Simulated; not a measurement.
# PH+ (doublet): the correlation ladder at distance P1–H2 = 4.854 Å, cc-pVTZ

Aim: climb from Hartree-Fock through coupled cluster and multireference methods for PH+ (doublet) at one geometry and basis, and see what each rung misses.

Computed with an electronic-structure code, Gaussian basis. Level: cc-pVTZ, core rule «outside noble gas», up to 5 orbitals frozen.

Plan: UHF; CCSD(T) on ROHF; CCSD(T) on UHF; BCCD(T) on ROHF; CISD; CCSDT(Q) on ROHF; CCSDT(Q) on UHF; CASSCF and MRCISD+Q, 3 electrons in 3 orbitals; CASSCF and NEVPT2, 3 electrons in 3 orbitals; CASSCF and MRCISD+Q, 5 electrons in 5 orbitals; CASSCF and NEVPT2, 5 electrons in 5 orbitals; Full CI; Full CI in the symmetry of the determinant.

27 further runs of the same task are left out: 1 for a known fault of the program, 20 that didn't finish, 6 set aside as unsound or not needed.

### Step 1. What is computed

The geometry derives from a PBE0/def2-TZVP stationary point (not a proven minimum). One bond is set to the value named and the two fragments are kept rigid.

2 atoms, charge 1, spin multiplicity 2.

Atoms are counted from 1 here; the program's logs count them from 0.

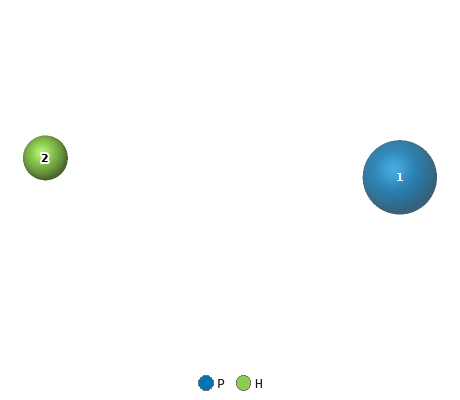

The geometry (phosphorus blue, hydrogen green); atoms are numbered from 1 in the order of the file.

In the tables R marks a restricted open-shell determinant and U an unrestricted one; 'pair' is the active space of 3 electrons in 3 orbitals; 'valence' is the active space of 5 electrons in 5 orbitals; energies count from the table's Hartree-Fock row.

### Step 2. UHF

Contents of in.yaml:

```yaml
crystal:
  periodic: [false, false, false]
  atoms:
    - {symbol: P, position_ang: [0.000000, 0.000000, 0.000000]}
    - {symbol: H, position_ang: [0.000000, 0.000000, 4.854000]}
basis:
  gaussian: {orbitals: cc-pVTZ}
total_charge: 1
magnetization: {spin_polarized: true, initial_magnetization: 1}
hamiltonian: {xc: hf}
output: {orbitals: {seedname: orbitals}}
```

Command:

```bash
$ dft run in.yaml --threads 1 --pin off --events-out ev --progress --plain --max-ram 2393MiB
```

Output:

```text
Functional definition: HF
  name "HF"
  cite "Fock, Z. Phys. 61, 126 (1930) doi:10.1007/BF01340294"
  parent pbe
  exchange = exact_x
  correlation = 0
418 factors; their error is unknown
mean field evaluation 1: about -9268.3121 eV, gradient 8.7e0 eV
mean field evaluation 2: about -9256.4755 eV, gradient 2.1e1 eV
mean field evaluation 4: about -9269.9554 eV, gradient 1.2e1 eV
mean field evaluation 8: about -9273.8875 eV, gradient 6.8e0 eV
mean field evaluation 16: about -9275.0519 eV, gradient 2.5e-4 eV
mean field evaluation 32: about -9275.0519 eV, gradient 1.6e-3 eV
mean field evaluation 64: about -9275.0519 eV, gradient 2.7e-6 eV
mean field evaluation 96: about -9275.0479 eV, gradient 6.5e-1 eV
mean field evaluation 128: about -9274.6806 eV, gradient 4.4e-2 eV
mean field evaluation 160: about -9274.6489 eV, gradient 3.1e-6 eV
mean field -9275.05296728 eV, -340.8519096908 hartree, gradient 2.0e-6 eV, S^2 1.762674; 5 other end points of the search recorded, 0 dependent functions left out
reference -9275.05296728 eV, -340.8519096908 hartree; 8, 7 occupied and 40, 41 virtual orbitals, 418 factors
Total energy: -9275.05296728 eV, -340.8519096908 hartree
```

Run time: 0.96 s. Hardware: 1 thread of Arm Neoverse V1, shared host.

From the report: ⟨S²⟩ of the determinant 1.763 (pure doublet: 0.75). The determinant is far from a pure spin state, so its energy mixes those of several spin states (harmless only where they are near-degenerate, as at dissociation).

### Step 3. CCSD(T) on ROHF

Contents of in.yaml:

```yaml
crystal:
  periodic: [false, false, false]
  atoms:
    - {symbol: P, position_ang: [0.000000, 0.000000, 0.000000]}
    - {symbol: H, position_ang: [0.000000, 0.000000, 4.854000]}
basis:
  gaussian: {orbitals: cc-pVTZ}
total_charge: 1
magnetization: {spin_polarized: false, initial_magnetization: 1}
correlation: {method: ccsd_t, electrons: outside_noble_gas}
output: {forces: true}
```

Launched as before.

Output (excerpt; [...] marks lines left out):

```text
Functional definition: HF
  name "HF"
  cite "Fock, Z. Phys. 61, 126 (1930) doi:10.1007/BF01340294"
  parent pbe
[...]
258 factors; integrals over basis functions are off by at most 1.6e-4 eV
[...]
mean field -9272.87242871 eV, -340.7717763762 hartree, gradient 4.3e-10 eV, S^2 0.750000; 11 other end points of the search recorded, 0 dependent functions left out
[...]
determinant -9272.87242871 eV, -340.7717763762 hartree, with singles and doubles -9276.00275668 eV, -340.8868138074 hartree
determinant -9272.86985972 eV, -340.7716819678 hartree, with singles and doubles -9276.00139795 eV, -340.8867638752 hartree
determinant -9270.38470429 eV, -340.6803541904 hartree, with singles and doubles -9275.65040083 eV, -340.8738649690 hartree
determinant -9270.38470429 eV, -340.6803541904 hartree, with singles and doubles -9275.56304940 eV, -340.8706548631 hartree
[...]
unrestricted determinant -9275.05321765 eV, -340.8519188919 hartree, S^2 1.7627
5 core orbitals not correlated: weight in the atoms' cores, before any rotation towards them, 1.000 or more for the frozen orbitals, at most 0.000 for the correlated occupied ones
reference -9270.38470429 eV, -340.6803541904 hartree; 3, 2 occupied and 40, 41 virtual orbitals, 258 factors
second order -4.95772307 eV of doubles, -0.09551281 eV of singles
cycle   1  -6.90328871 eV  change   -4.3e-6 eV  update   2.2e-6
[...]
cycle  16  -6.90327449 eV  change    6.6e-8 eV  update   1.6e-8
perturbative correction -0.13804067 eV, -0.0050729011 hartree
WARN: these amplitudes may be one of several solutions (largest doubles amplitude 0.12, level shift 8.80 eV)
[...]
Total energy: -9277.42601945 eV, -340.9391177497 hartree
Atom 0 at     0.000000     0.000000     0.000000 Å, force     0.000000     0.000000    -0.000668 eV/Å
Atom 1 at     0.000000     0.000000     4.854000 Å, force     0.000000     0.000000     0.000668 eV/Å
Dipole moment:     0.000000    -0.000000    -0.353140 e Å
```

It took 7.5 s on 1 thread of Arm Neoverse V1, shared host.

From the report: correlation -7.0413 eV; T1 0.555; largest double amplitude 0.12. The report flags that the cluster equations may have other roots.

### Step 4. CCSD(T) on UHF

Edit in.yaml of step 3 so:

```diff
@@ -8,3 +8,3 @@
 total_charge: 1
-magnetization: {spin_polarized: false, initial_magnetization: 1}
+magnetization: {spin_polarized: true, initial_magnetization: 1}
 correlation: {method: ccsd_t, electrons: outside_noble_gas}
```

Same command.

Output (excerpt; [...] marks lines left out):

```text
Functional definition: HF
  name "HF"
  cite "Fock, Z. Phys. 61, 126 (1930) doi:10.1007/BF01340294"
  parent pbe
[...]
258 factors; integrals over basis functions are off by at most 1.6e-4 eV
[...]
mean field -9275.05321765 eV, -340.8519188919 hartree, gradient 4.4e-11 eV, S^2 1.762674; 14 other end points of the search recorded, 0 dependent functions left out
determinant -9275.05321765 eV, -340.8519188919 hartree, with singles and doubles -9277.33487640 eV, -340.9357683042 hartree
determinant -9275.05217106 eV, -340.8518804304 hartree, with singles and doubles -9277.33338170 eV, -340.9357133751 hartree
determinant -9274.64911794 eV, -340.8370685014 hartree, with singles and doubles -9276.91801126 eV, -340.9204487928 hartree
determinant -9274.64799698 eV, -340.8370273070 hartree, with singles and doubles -9276.91696532 eV, -340.9204103552 hartree
[...]
determinant -9274.64740764 eV, -340.8370056488 hartree, with singles and doubles -9276.88819014 eV, -340.9193528868 hartree
5 core orbitals not correlated: weight in the atoms' cores, before any rotation towards them, 1.000 or more for the frozen orbitals, at most 0.000 for the correlated occupied ones
reference -9275.05321765 eV, -340.8519188919 hartree; 3, 2 occupied and 40, 41 virtual orbitals, 258 factors
second order -1.69933923 eV of doubles, -0.00000000 eV of singles
cycle   1  -2.24471690 eV  change   -4.4e-7 eV  update   2.4e-6
[...]
cycle   5  -2.24471815 eV  change   4.0e-10 eV  update  4.5e-10
perturbative correction -0.06225583 eV, -0.0022878597 hartree
[...]
Total energy: -9277.36019164 eV, -340.9366986222 hartree
Atom 0 at     0.000000     0.000000     0.000000 Å, force     0.000000     0.000000     0.006845 eV/Å
Atom 1 at     0.000000     0.000000     4.854000 Å, force    -0.000000    -0.000000    -0.006845 eV/Å
Dipole moment:     0.000000     0.000000    -0.288446 e Å
```

Wall time 6.5 s (1 thread of Arm Neoverse V1, shared host).

From the report: ⟨S²⟩ of the determinant 1.763 (pure doublet: 0.75); correlation -2.3070 eV; T1 0.009; largest double amplitude 0.10. The determinant is far from a pure spin state, so its energy mixes those of several spin states (harmless only where they are near-degenerate, as at dissociation).

### Step 5. BCCD(T) on ROHF

Contents of in.yaml:

```yaml
crystal:
  periodic: [false, false, false]
  atoms:
    - {symbol: P, position_ang: [0.000000, 0.000000, 0.000000]}
    - {symbol: H, position_ang: [0.000000, 0.000000, 4.854000]}
basis:
  gaussian: {orbitals: cc-pVTZ}
total_charge: 1
magnetization: {spin_polarized: false, initial_magnetization: 1}
correlation: {method: bccd_t, electrons: outside_noble_gas}
```

Same command.

Output (excerpt; [...] marks lines left out):

```text
Functional definition: HF
  name "HF"
  cite "Fock, Z. Phys. 61, 126 (1930) doi:10.1007/BF01340294"
  parent pbe
[...]
258 factors; integrals over basis functions are off by at most 1.6e-4 eV
[...]
mean field -9272.87242871 eV, -340.7717763762 hartree, gradient 4.3e-10 eV, S^2 0.750000; 11 other end points of the search recorded, 0 dependent functions left out
[...]
determinant -9272.87242871 eV, -340.7717763762 hartree, with singles and doubles -9276.00275668 eV, -340.8868138074 hartree
determinant -9272.86985972 eV, -340.7716819678 hartree, with singles and doubles -9276.00139795 eV, -340.8867638752 hartree
determinant -9270.38470429 eV, -340.6803541904 hartree, with singles and doubles -9275.65040083 eV, -340.8738649690 hartree
determinant -9270.38470429 eV, -340.6803541904 hartree, with singles and doubles -9275.56304940 eV, -340.8706548631 hartree
[...]
determinant -9268.86377417 eV, -340.6244610392 hartree, with singles and doubles -9275.75434789 eV, -340.8776849527 hartree
determinant -9268.86377417 eV, -340.6244610392 hartree, with singles and doubles -9277.28897229 eV, -340.9340813595 hartree
unrestricted determinant -9275.05321765 eV, -340.8519188919 hartree, S^2 1.7627
5 core orbitals not correlated: weight in the atoms' cores, before any rotation towards them, 1.000 or more for the frozen orbitals, at most 0.000 for the correlated occupied ones
reference -9270.38470429 eV, -340.6803541904 hartree; 3, 2 occupied and 40, 41 virtual orbitals, 258 factors
second order -4.95772307 eV of doubles, -0.09551281 eV of singles
cycle   1  -7.36908301 eV  change   -4.7e-1 eV  update   1.0e-1
[...]
cycle  27  -6.90765748 eV  change    3.1e-6 eV  update   1.4e-6
perturbative correction -0.06421565 eV, -0.0023598816 hartree
WARN: these amplitudes may be one of several solutions (largest doubles amplitude 0.10, level shift 8.80 eV)
Total energy: -9277.35657742 eV, -340.9365658021 hartree
```

It took 7 s on 1 thread of Arm Neoverse V1, shared host.

From the report: correlation -6.9719 eV; largest double amplitude 0.10. The report flags that the cluster equations may have other roots.

### Step 6. CISD

Edit in.yaml of step 5 so:

```diff
@@ -9,2 +9,2 @@
 magnetization: {spin_polarized: false, initial_magnetization: 1}
-correlation: {method: bccd_t, electrons: outside_noble_gas}
+correlation: {active_space: {ras: {orbitals: [2, 1, 40], electrons: 5, max_holes: 2, max_particles: 2}, fixed_orbitals: true}}
```

The command is unchanged.

Output (excerpt; [...] marks lines left out):

```text
Functional definition: HF
  name "HF"
  cite "Fock, Z. Phys. 61, 126 (1930) doi:10.1007/BF01340294"
  parent pbe
[...]
258 factors; integrals over basis functions are off by at most 1.6e-4 eV
[...]
mean field -9272.87242871 eV, -340.7717763762 hartree, gradient 4.3e-10 eV, S^2 0.750000; 10 other end points of the search recorded, 0 dependent functions left out
reference -9272.87242871 eV, -340.7717763762 hartree; 8, 7 occupied and 40, 41 virtual orbitals, 258 factors
state -9276.15379568 eV, -340.8923643884 hartree
Total energy: -9276.15379568 eV, -340.8923643884 hartree
```

It took 1.3 s on 1 thread of Arm Neoverse V1, shared host.

From the report: 4,184 determinants.

### Step 7. CCSDT(Q) on ROHF

Edit in.yaml of step 6 so:

```diff
@@ -9,2 +9,2 @@
 magnetization: {spin_polarized: false, initial_magnetization: 1}
-correlation: {active_space: {ras: {orbitals: [2, 1, 40], electrons: 5, max_holes: 2, max_particles: 2}, fixed_orbitals: true}}
+correlation: {method: ccsdt_q, electrons: outside_noble_gas}
```

The command is unchanged.

Output (excerpt; [...] marks lines left out):

```text
Functional definition: HF
  name "HF"
  cite "Fock, Z. Phys. 61, 126 (1930) doi:10.1007/BF01340294"
  parent pbe
[...]
403 factors; integrals over basis functions are off by at most 1.6e-7 eV
[...]
mean field -9272.87243014 eV, -340.7717764290 hartree, gradient 3.9e-10 eV, S^2 0.750000; 11 other end points of the search recorded, 0 dependent functions left out
[...]
determinant -9272.87243014 eV, -340.7717764290 hartree, with singles and doubles -9276.00276600 eV, -340.8868141501 hartree
determinant -9272.86985938 eV, -340.7716819552 hartree, with singles and doubles -9276.00140657 eV, -340.8867641919 hartree
determinant -9270.38470452 eV, -340.6803541988 hartree, with singles and doubles -9275.64780758 eV, -340.8737696688 hartree
determinant -9270.38470452 eV, -340.6803541988 hartree, with singles and doubles -9275.56305319 eV, -340.8706550024 hartree
[...]
determinant -9268.86377411 eV, -340.6244610371 hartree, with singles and doubles -9275.75435277 eV, -340.8776851320 hartree
determinant -9268.86377411 eV, -340.6244610371 hartree, with singles and doubles -9277.28897303 eV, -340.9340813866 hartree
unrestricted determinant -9275.05321719 eV, -340.8519188750 hartree, S^2 1.7627
5 core orbitals not correlated: weight in the atoms' cores, before any rotation towards them, 1.000 or more for the frozen orbitals, at most 0.000 for the correlated occupied ones
reference -9270.38470452 eV, -340.6803541988 hartree; 3, 2 occupied and 40, 41 virtual orbitals, 403 factors
second order -4.95773223 eV of doubles, -0.09551269 eV of singles
cycle   1  -6.90328643 eV  change   -6.7e-7 eV  update   2.7e-2
[...]
cycle  33  -6.99025220 eV  change    3.2e-8 eV  update   7.0e-8
perturbative correction -0.00316024 eV, -0.0001161365 hartree
WARN: these amplitudes may be one of several solutions (largest doubles amplitude 0.12, level shift 8.80 eV)
Total energy: -9277.37811696 eV, -340.9373573656 hartree
```

Wall time 33 s (1 thread of Arm Neoverse V1, shared host).

From the report: correlation -6.9934 eV; T1 0.551; largest double amplitude 0.12. The report flags that the cluster equations may have other roots.

### Step 8. CCSDT(Q) on UHF

Edit in.yaml of step 7 so:

```diff
@@ -8,3 +8,3 @@
 total_charge: 1
-magnetization: {spin_polarized: false, initial_magnetization: 1}
+magnetization: {spin_polarized: true, initial_magnetization: 1}
 correlation: {method: ccsdt_q, electrons: outside_noble_gas}
```

The command is unchanged.

Output (excerpt; [...] marks lines left out):

```text
Functional definition: HF
  name "HF"
  cite "Fock, Z. Phys. 61, 126 (1930) doi:10.1007/BF01340294"
  parent pbe
[...]
403 factors; integrals over basis functions are off by at most 1.6e-7 eV
[...]
mean field -9275.05321719 eV, -340.8519188750 hartree, gradient 1.1e-10 eV, S^2 1.762674; 16 other end points of the search recorded, 0 dependent functions left out
determinant -9275.05321719 eV, -340.8519188750 hartree, with singles and doubles -9277.33487783 eV, -340.9357683567 hartree
determinant -9275.05217063 eV, -340.8518804145 hartree, with singles and doubles -9277.33338321 eV, -340.9357134304 hartree
determinant -9274.64911940 eV, -340.8370685549 hartree, with singles and doubles -9276.91801536 eV, -340.9204489434 hartree
determinant -9274.64799841 eV, -340.8370273595 hartree, with singles and doubles -9276.91696987 eV, -340.9204105227 hartree
[...]
determinant -9274.64911940 eV, -340.8370685549 hartree, with singles and doubles -9276.88975965 eV, -340.9194105656 hartree
determinant -9274.64799841 eV, -340.8370273595 hartree, with singles and doubles -9276.88877722 eV, -340.9193744618 hartree
determinant -9274.64740776 eV, -340.8370056535 hartree, with singles and doubles -9276.88819266 eV, -340.9193529798 hartree
5 core orbitals not correlated: weight in the atoms' cores, before any rotation towards them, 1.000 or more for the frozen orbitals, at most 0.000 for the correlated occupied ones
reference -9275.05321719 eV, -340.8519188750 hartree; 3, 2 occupied and 40, 41 virtual orbitals, 403 factors
second order -1.69934202 eV of doubles, -0.00000000 eV of singles
cycle   1  -2.07613289 eV  change   -3.8e-1 eV  update   5.4e-2
[...]
cycle  21  -2.32535276 eV  change   -6.2e-8 eV  update   4.1e-7
perturbative correction -0.00131285 eV, -0.0000482464 hartree
Total energy: -9277.37988280 eV, -340.9374222591 hartree
```

Run time: 16 s. Hardware: 1 thread of Arm Neoverse V1, shared host.

From the report: ⟨S²⟩ of the determinant 1.763 (pure doublet: 0.75); correlation -2.3267 eV; T1 0.009; largest double amplitude 0.11. The determinant is far from a pure spin state, so its energy mixes those of several spin states (harmless only where they are near-degenerate, as at dissociation).

### Step 9. CASSCF and MRCISD+Q, 3 electrons in 3 orbitals

Contents of in.yaml:

```yaml
crystal:
  periodic: [false, false, false]
  atoms:
    - {symbol: P, position_ang: [0.000000, 0.000000, 0.000000]}
    - {symbol: H, position_ang: [0.000000, 0.000000, 4.854000]}
basis:
  gaussian: {orbitals: cc-pVTZ}
total_charge: 1
magnetization: {spin_polarized: false, initial_magnetization: 1}
correlation: {method: fic_mrcisd_q, electrons: outside_noble_gas, active_space: {window: {electrons: 3, orbitals: 3}}}
```

Same command.

Output (excerpt; [...] marks lines left out):

```text
Functional definition: HF
  name "HF"
  cite "Fock, Z. Phys. 61, 126 (1930) doi:10.1007/BF01340294"
  parent pbe
[...]
258 factors; integrals over basis functions are off by at most 1.6e-4 eV
[...]
mean field -9272.87242871 eV, -340.7717763762 hartree, gradient 2.4e-6 eV, S^2 0.750000; 10 other end points of the search recorded, 0 dependent functions left out
reference -9272.87242871 eV, -340.7717763762 hartree; 8, 7 occupied and 40, 41 virtual orbitals, 258 factors
state -9274.91509649 eV, -340.8468430329 hartree
contracted CI cycle   1: correlation 0.00000000 eV, 0.0000000000 hartree, residual 1.07e1 eV
contracted CI cycle   2: correlation -2.27304892 eV, -0.0835330071 hartree, residual 1.80e0 eV
contracted CI cycle   3: correlation -2.34667679 eV, -0.0862387813 hartree, residual 5.02e-1 eV
contracted CI cycle   4: correlation -2.35288082 eV, -0.0864667754 hartree, residual 1.37e-1 eV
contracted CI cycle   5: correlation -2.35322044 eV, -0.0864792559 hartree, residual 2.80e-2 eV
contracted CI cycle   6: correlation -2.35323164 eV, -0.0864796677 hartree, residual 8.74e-3 eV
contracted CI cycle   7: correlation -2.35323292 eV, -0.0864797146 hartree, residual 1.81e-3 eV
contracted CI cycle   8: correlation -2.35323297 eV, -0.0864797165 hartree, residual 5.27e-4 eV
state -9274.91509649 eV, -340.8468430329 hartree; corrected -9277.41866905 eV, -340.9388476274 hartree
Total energy: -9277.41866905 eV, -340.9388476274 hartree
```

It took 1.3 s on 1 thread of Arm Neoverse V1, shared host.

From the report: 3 determinants; active occupations 1.00, 1.00, 1.00.

### Step 10. CASSCF and NEVPT2, 3 electrons in 3 orbitals

Edit in.yaml of step 9 so:

```diff
@@ -9,2 +9,2 @@
 magnetization: {spin_polarized: false, initial_magnetization: 1}
-correlation: {method: fic_mrcisd_q, electrons: outside_noble_gas, active_space: {window: {electrons: 3, orbitals: 3}}}
+correlation: {method: sc_nevpt2, electrons: outside_noble_gas, active_space: {window: {electrons: 3, orbitals: 3}}}
```

The command is unchanged.

Output (excerpt; [...] marks lines left out):

```text
Functional definition: HF
  name "HF"
  cite "Fock, Z. Phys. 61, 126 (1930) doi:10.1007/BF01340294"
  parent pbe
[...]
258 factors; integrals over basis functions are off by at most 1.6e-4 eV
[...]
mean field -9272.87242871 eV, -340.7717763762 hartree, gradient 2.4e-6 eV, S^2 0.750000; 10 other end points of the search recorded, 0 dependent functions left out
reference -9272.87242871 eV, -340.7717763762 hartree; 8, 7 occupied and 40, 41 virtual orbitals, 258 factors
state -9274.91509649 eV, -340.8468430329 hartree
state -9274.91509649 eV, -340.8468430329 hartree; corrected -9276.79575585 eV, -340.9159559896 hartree
Total energy: -9276.79575585 eV, -340.9159559896 hartree
```

Wall time 1 s (1 thread of Arm Neoverse V1, shared host).

From the report: 3 determinants; active occupations 1.00, 1.00, 1.00.

(Part 1 of 2 ends here.)
